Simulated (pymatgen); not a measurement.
# X-ray and neutron powder patterns of MgMn₂O₄

MgMn₂O₄ (space group P1̄, No. 2); a = 2.900 Å, b = 5.231 Å, c = 5.498 Å, α = 78.1°, β = 90.0° and γ = 74.0° (computed by DFT). Both patterns were computed from this one structure by kinematic theory, for X-rays of 0.2066 Å and neutrons of 1.225 Å (nuclear scattering alone). The axis Q = 4π sin θ/λ doesn’t depend on the wavelength, so lines of the same planes stand at the same place.

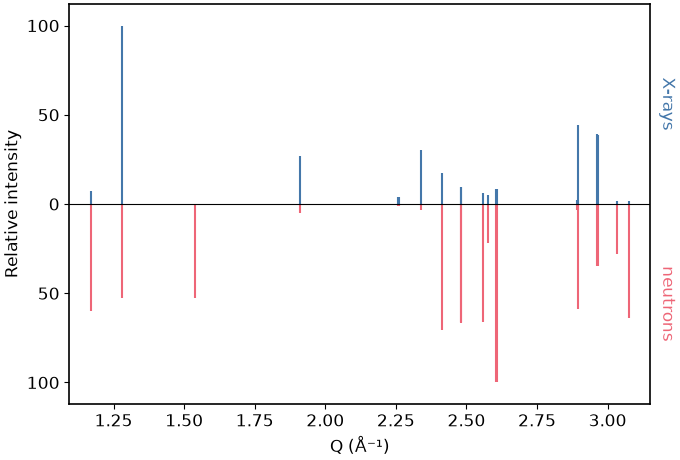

In the range that both cover, (010) (d = 4.913 Å) is the strongest line with X-rays and (101) (d = 2.413 Å) with neutrons. (101) goes from 9 % with X-rays to 100 % with neutrons. (010) goes from 100 % with X-rays to 52 % with neutrons. X-rays scatter from electrons, so Mn with 25 of them outweighs O with 8, and the atoms' scattering falls off towards high Q. Neutrons scatter from nuclei, without such a fall-off, and with scattering lengths that have nothing to do with the number of electrons: −3.7 fm for Mn, 5.4 fm for Mg and 5.8 fm for O. The negative sign of Mn means a phase opposite to that of the other nuclei. The X-ray pattern was computed with B factors of 1.4 to 1.5 Å², the neutron pattern with B factors of 0.9 to 1.2 Å². Both patterns are scaled to their strongest line in the range shown; lines under about 1 % are missing. The structure is taken as given: this run doesn't tell whether it is the form that the compound takes at room conditions.

Run times and hardware (pymatgen, MgMn2O4), all on 1 thread of Arm Neoverse V2, shared host:

| run | wall time |
| --- | --- |
| X-ray powder pattern | 1.5 s |
| neutron powder pattern | 1.3 s |
